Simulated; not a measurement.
# Br on the S site in Al₂HgS₄: how the atoms around it move

Br on the S site in Al₂HgS₄, a crystal with space group I4̄: charge state +1, in a supercell of 56 atoms. The atoms were relaxed with PBEsol.

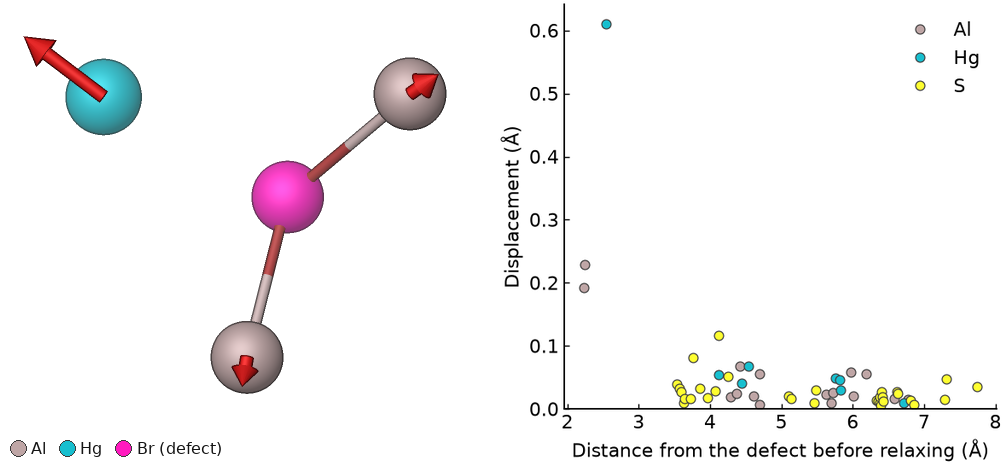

Left: the surroundings of the defect before relaxing, with arrows 2 times as long as the displacements. Right: how far each other atom moves.

The nearest neighbours of the Br atom are two Al. Their distance from it grows from 2.24 to 2.47 Å on average. The largest displacement of another atom is 0.61 Å; beyond 5.5 Å, half the shortest distance between a defect and its periodic image, no atom moves by more than 0.06 Å.

The run (relaxation of atoms, PBEsol, Al16Hg8S31Br, 56 atoms, charge +1, k-mesh 1×1×1, cutoff 420 eV) took 15 s on 4 threads of AMD EPYC 9R45 (Zen 5), shared host.
